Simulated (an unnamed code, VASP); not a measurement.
**Zn35CuO36 (zincite) in two plane-wave programs**

Aim: how closely do two programs agree when they are given the same cell, functional and k mesh? The structure shown is the end of the VASP relaxation below.

Program: the unnamed code. Level of theory: plane waves, with VASP 6.6.1 beside it; single point at PBEsol. Results are calculated unless marked as measured.

## Step 1: Starting point

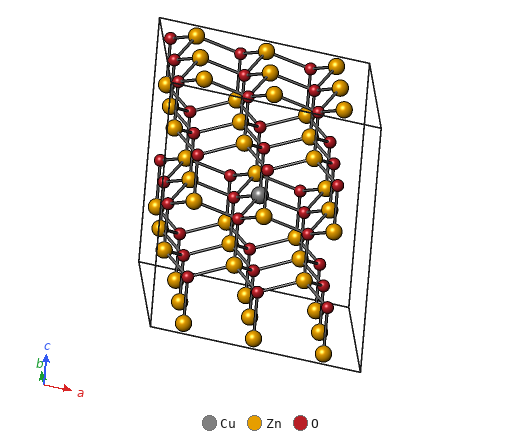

The cell as given, slightly off an axis (copper grey, zinc orange, oxygen red). Some periodic images of atoms are drawn too.

The cell holds 72 atoms: 1 Cu, 35 Zn and 36 O. Its edges and angles: a = 9.720 Å, b = 9.720 Å, c = 10.441 Å, α = 90.0°, β = 90.0°, γ = 120.0°. It derives from ZnO (zincite). Nearest the centre at fractional (0.222, 0.111, 0.500): Cu1 at 0.02 Å, O41 at 1.96 Å, O43 at 1.98 Å, O37 at 2.00 Å, O56 at 2.00 Å, Zn23 at 3.20 Å, Zn20 at 3.20 Å, Zn26 at 3.20 Å.

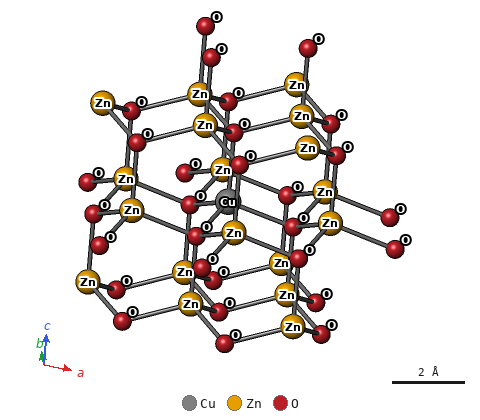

The atoms within 5 Å of the centre.

## Step 2: VASP: relaxation, PBEsol

This run makes the geometry at which the two programs are then compared.

Lines of VASP's logs that name or quote its potential files are left out.

Input file INCAR:

```
SYSTEM = Zn35CuO36
PREC = Normal
ENCUT = 400
EDIFF = 1E-05
NELM = 120
ISMEAR = 0
SIGMA = 0.05
LREAL = Auto
ALGO = Fast
GGA = PS
NBANDS = 376
ISPIN = 2
MAGMOM = 0.6 0 0 0 0 0 0 0 0 0 0 0 0 0 0 0 0 0 0 0 0 0 0 0 0 0 0 0 0 0 0 0 0 0 0 0 0 0 0 0 0.6 0 0.6 0 0 0 0 0 0 0 0 0 0 0 0 0.6 0 0 0 0 0 0 0 0 0 0 0 0 0 0 0 0
LASPH = .TRUE.
LMAXMIX = 4
LORBIT = 11
LWAVE = True
LCHARG = .TRUE.
NCORE = 8
IBRION = 2
NSW = 50
ISIF = 2
EDIFFG = -0.03
POTIM = 0.4
MAXMIX = 40
ISYM = 0
```

Input file POSCAR:

```
Zn35CuO36
1.0
    9.7202283798      0.0000000000      0.0000000000
   -4.8601141899      8.4179647074      0.0000000000
    0.0000000000      0.0000000000     10.4408681818
Cu Zn O
1 35 36
Direct
    0.2223748700      0.1106403100      0.5016231300
    0.2222222200      0.1111111100      0.9997829900
    0.2279344300      0.4478196600      0.4977609300
    0.2222222200      0.4444444400      0.9997829900
    0.2146565000      0.7769980500      0.4962030800
    0.2222222200      0.7777777800      0.9997829900
    0.5586836500      0.1148264300      0.4994136700
    0.5555555600      0.1111111100      0.9997829900
    0.5585115000      0.4447794900      0.4976466700
    0.5555555600      0.4444444400      0.9997829900
    0.5555555600      0.7777777800      0.4997829900
    0.5555555600      0.7777777800      0.9997829900
    0.8866399900      0.1106491900      0.5020356000
    0.8888888900      0.1111111100      0.9997829900
    0.8888888900      0.4444444400      0.4997829900
    0.8888888900      0.4444444400      0.9997829900
    0.8967927500      0.7824645500      0.5008098600
    0.8888888900      0.7777777800      0.9997829900
    0.1078388500      0.2236303600      0.2510181300
    0.1111493600      0.2180022500      0.7478817000
    0.1111111100      0.5555555600      0.2497829900
    0.1111111100      0.5555555600      0.7497829900
    0.1183510100      0.8935944000      0.2516028100
    0.1044030300      0.8890743100      0.7517474400
    0.4464419700      0.2200201200      0.2550182200
    0.4391903600      0.2198646600      0.7524696900
    0.4444444400      0.5555555600      0.2497829900
    0.4444444400      0.5555555600      0.7497829900
    0.4444444400      0.8888888900      0.2497829900
    0.4444444400      0.8888888900      0.7497829900
    0.7777777800      0.2222222200      0.2497829900
    0.7777777800      0.2222222200      0.7497829900
    0.7777777800      0.5555555600      0.2497829900
    0.7777777800      0.5555555600      0.7497829900
    0.7777777800      0.8888888900      0.2497829900
    0.7777777800      0.8888888900      0.7497829900
    0.1048548700      0.2235991700      0.4380507700
    0.1111111100      0.2222222200      0.9397220100
    0.1111111100      0.5555555600      0.4397220100
    0.1111111100      0.5555555600      0.9397220100
    0.1150459500      0.8918970200      0.4399392200
    0.1111111100      0.8888888900      0.9397220100
    0.4405139100      0.2231433000      0.4380883900
    0.4444444400      0.2222222200      0.9397220100
    0.4444444400      0.5555555600      0.4397220100
    0.4444444400      0.5555555600      0.9397220100
    0.4444444400      0.8888888900      0.4397220100
    0.4444444400      0.8888888900      0.9397220100
    0.7777777800      0.2222222200      0.4397220100
    0.7777777800      0.2222222200      0.9397220100
    0.7777777800      0.5555555600      0.4397220100
    0.7777777800      0.5555555600      0.9397220100
    0.7777777800      0.8888888900      0.4397220100
    0.7777777800      0.8888888900      0.9397220100
    0.2201656300      0.1102695000      0.1949413400
    0.2222228700      0.1114198100      0.6854491700
    0.2222222200      0.4444444400      0.1897220100
    0.2222222200      0.4444444400      0.6897220100
    0.2222222200      0.7777777800      0.1897220100
    0.2222222200      0.7777777800      0.6897220100
    0.5555555600      0.1111111100      0.1897220100
    0.5555555600      0.1111111100      0.6897220100
    0.5555555600      0.4444444400      0.1897220100
    0.5555555600      0.4444444400      0.6897220100
    0.5555555600      0.7777777800      0.1897220100
    0.5555555600      0.7777777800      0.6897220100
    0.8888888900      0.1111111100      0.1897220100
    0.8888888900      0.1111111100      0.6897220100
    0.8888888900      0.4444444400      0.1897220100
    0.8888888900      0.4444444400      0.6897220100
    0.8888888900      0.7777777800      0.1897220100
    0.8888888900      0.7777777800      0.6897220100
```

Input file KPOINTS:

```
Automatic mesh
0
Gamma
2 2 1
0 0 0
```

The projector-augmented-wave data sets are Cu, Zn and O (PBE family, release 64).

Started as:

```console
$ mpirun -np 8 vasp_std
```

Numbers of over 12 decimals in the logs are rounded to 6 here.

What it wrote:

```text
[banner, memory and clock lines left out]
running    8 mpi-ranks, on    1 nodes
[...]
|                                                                             |
|           W    W    AA    RRRRR   N    N  II  N    N   GGGG   !!!           |
|           W    W   A  A   R    R  NN   N  II  NN   N  G    G  !!!           |
|           W    W  A    A  R    R  N N  N  II  N N  N  G       !!!           |
|           W WW W  AAAAAA  RRRRR   N  N N  II  N  N N  G  GGG   !            |
|           WW  WW  A    A  R   R   N   NN  II  N   NN  G    G                |
|           W    W  A    A  R    R  N    N  II  N    N   GGGG   !!!           |
|                                                                             |
|     For optimal performance we recommend to set                             |
|       NCORE = 2 up to number-of-cores-per-socket                            |
|     NCORE specifies how many cores store one orbital (NPAR=cpu/NCORE).      |
|     This setting can greatly improve the performance of VASP for DFT.       |
[...]
RMM:  13    -0.349841060290E+03    0.82714E-03   -0.65974E-04  7924   0.474E-02    0.328E-01
RMM:  14    -0.349841311366E+03   -0.25108E-03   -0.55400E-05  4173   0.215E-02    0.334E-01
RMM:  15    -0.349841276122E+03    0.35244E-04   -0.13860E-05  3480   0.125E-02    0.331E-01
RMM:  16    -0.349841272983E+03    0.31394E-05   -0.33100E-06  3414   0.645E-03
   5 F= -.34984127E+03 E0= -.34982894E+03  d E =-.153735E-01  mag=     0.0511
[... from here on, the cycles between the ionic steps are left out ...]
   6 F= -.34984368E+03 E0= -.34983174E+03  d E =-.177801E-01  mag=     0.0933
   7 F= -.34984924E+03 E0= -.34983823E+03  d E =-.556057E-02  mag=     0.0569
   8 F= -.34985020E+03 E0= -.34983942E+03  d E =-.652200E-02  mag=     0.0481
   9 F= -.34985027E+03 E0= -.34983956E+03  d E =-.659268E-02  mag=     0.0421
  10 F= -.34985303E+03 E0= -.34984249E+03  d E =-.275723E-02  mag=     0.0522
  11 F= -.34985376E+03 E0= -.34984323E+03  d E =-.348678E-02  mag=     0.0581
  12 F= -.34985524E+03 E0= -.34984476E+03  d E =-.148156E-02  mag=     0.0632
 trial-energy change:   -0.001482  1 .order   -0.001425   -0.002148   -0.000703
 step:   2.3259(harm=  2.5264)  dis= 0.00658  next Energy=  -349.855373 (dE=-0.161E-02)
 reached required accuracy - stopping structural energy minimisation
 writing wavefunctions
```

From OUTCAR (step 2):

```text
  FREE ENERGIE OF THE ION-ELECTRON SYSTEM (eV)
  ---------------------------------------------------
  free  energy   TOTEN  =      -349.8552406519 eV

  energy  without entropy=     -349.8342852282  energy(sigma->0) =     -349.84476294

 reached required accuracy - stopping structural energy minimisation

 magnetization (x)
# of ion       s       p       d       tot
------------------------------------------
    1       -0.000   0.001   0.041   0.042
    2       -0.000  -0.000   0.000  -0.000
    3       -0.000   0.001   0.003   0.004
    4       -0.000  -0.000   0.000   0.000
    5       -0.001  -0.000   0.004   0.003
    6       -0.000   0.000   0.000   0.000
    7        0.001  -0.000  -0.004  -0.004
    8        0.000   0.000  -0.000  -0.000
    9        0.000   0.001   0.002   0.003
   10       -0.000  -0.000   0.000  -0.000
   11       -0.000   0.000   0.000   0.000
   12       -0.000   0.000  -0.000  -0.000
   13        0.000  -0.001  -0.004  -0.005
[...]
--------------------------------------------------
tot          0.000   0.021   0.044   0.066

[... 1 further part left out ...]
```

(Part 1 of 2 ends here.)

[Lines on the potential files, build, host, timing and source positions are cut from VASP's logs without a mark.]

[Logs are printed without paths, hosts, clocks, repeated set-up lines and the standing remarks that a program may print on its own settings, such as how far it seeks lower states.]

[Hosts, paths, dates, database ids (printed as entryN), source tags and the programs' standing remarks are cut or masked in the printed files.]
